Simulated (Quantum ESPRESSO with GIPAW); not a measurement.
# K₂NHS₂O₆: ¹⁵N shift tensor and powder pattern

K₂NHS₂O₆ (space group C2/c, No. 15). GIPAW with PBEsol, as programmed for Quantum ESPRESSO, gave the shielding tensors, after the atoms had been relaxed in the given cell. The plot shows what the N site would give in a powder that doesn't spin, from the shielding tensor alone; couplings to other nuclei are left out, and 1.8 ppm of broadening is added. No reference line is used, so all values count from the isotropic shift.

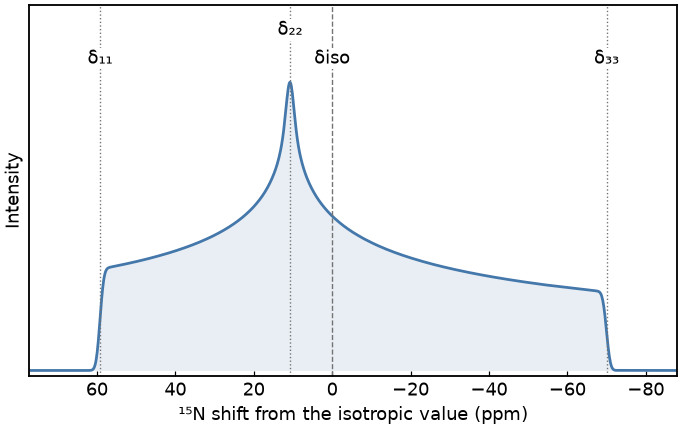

## Questions

1. At which shifts do the tensor's principal values lie?
2. Where would the line stand under fast magic-angle spinning?
3. How large is the span?

## Answers

1. 59.2, 10.8 and −70.0 ppm: the two ends and the peak between them.
2. At zero, their mean.
3. 129.2 ppm.

Each N atom has two S and one H at 1.02 to 1.66 Å. The middle direction (δ₂₂) stands at right angles to the plane of the three H and S neighbours.

Unless a measurement is named, the values are calculated.

Measured cost of this study's runs, whether or not they are used above (PBEsol, K2HS2NO6, 24 atoms, k-mesh 2×2×2, cutoff 55 Ry), all on 4 MPI ranks of Arm Neoverse V1, shared host:

| program | run | wall time |
| --- | --- | --- |
| Quantum ESPRESSO's pw.x | SCF | 5.6 min |
| Quantum ESPRESSO's gipaw.x | NMR shieldings | 37 min |

Each time is that of one step. Some steps read the files of earlier runs, which need not all be listed here.

[This study's Quantum ESPRESSO runs used a patched development version (8.0dev).]
